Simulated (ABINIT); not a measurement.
# PbI2 (P-3m1): refractive index against wavelength

The refractive index of PbI2 (P-3m1) along x below the direct gap (2.29 eV on the mesh) is read from one computed spectrum, n = √(Re ε). x, y and z are the Cartesian axes of the input cell.

Cell: a, b, c = 4.555, 4.555, 6.977 Å (primitive vectors), 3 atoms.

Method: ABINIT 10.8.3, PBE, independent particles, k-mesh 9×9×5, Lorentzian half width 0.04 eV.

Launch of the response step: `optic optic.abi`. The run took 6.0 min, its band step included, on 4 threads of Intel(R) Xeon(R) Processor @ 2.70GHz, with other jobs on the host.

| wavelength (nm) | photon energy E (eV) | n |
| --- | --- | --- |
| 3000 | 0.413 | 2.7143 |
| 2000 | 0.620 | 2.7281 |
| 1550 | 0.800 | 2.7450 |
| 1310 | 0.946 | 2.7625 |
| 1064 | 1.165 | ? |
| 850 | 1.459 | 2.8552 |

In the single-oscillator model n² − 1 = E₀E_d/(E₀² − E²), so 1/(n² − 1) = E₀/E_d − E²/(E₀E_d) is linear in E².

Working, on the rows shown:

| x = E² (eV²) | y = 1/(n² − 1) |
| --- | --- |
| 0.170801 | 0.157049 |
| 0.384302 | 0.155219 |
| 0.639837 | 0.153022 |
| 0.895757 | 0.150798 |
| 2.12762 | 0.139818 |

Means: x̄ = 0.84366, ȳ = 0.15118. Σ(x − x̄)(y − ȳ) = -0.02079, Σ(x − x̄)² = 2.357. Slope = -0.02079 / 2.357 = -0.008821; intercept = ȳ − slope · x̄ = 0.15862. Turned back into n, the line misses the rows shown by at most 0.00061.

Question: Predict the last column of the withheld row from the fit.

Answer: At x = 1.3578 the line gives y = 0.14665, that is 2.7963. The run gave 2.7955, so the interpolation is off by 0.00078, 0.6 % of the range in the table.

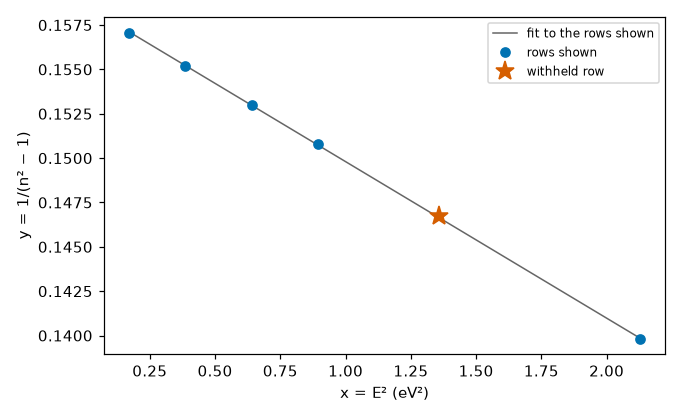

Refitted with all rows, the slope is -0.008806 and the intercept 0.15862. These give E₀ = √(intercept/−slope) = 4.24 eV and E_d = E₀/intercept = 26.8 eV; E₀ is 1.9 times the direct gap. The electronic limit at long wavelengths, without lattice vibrations, is n = √(1 + 1/intercept) = 2.703. Excitons are left out and so are local fields. The values come from a sum over the points of one k-mesh and carry its error, which grows as the direct gap shrinks. Spin-orbit coupling is left out.
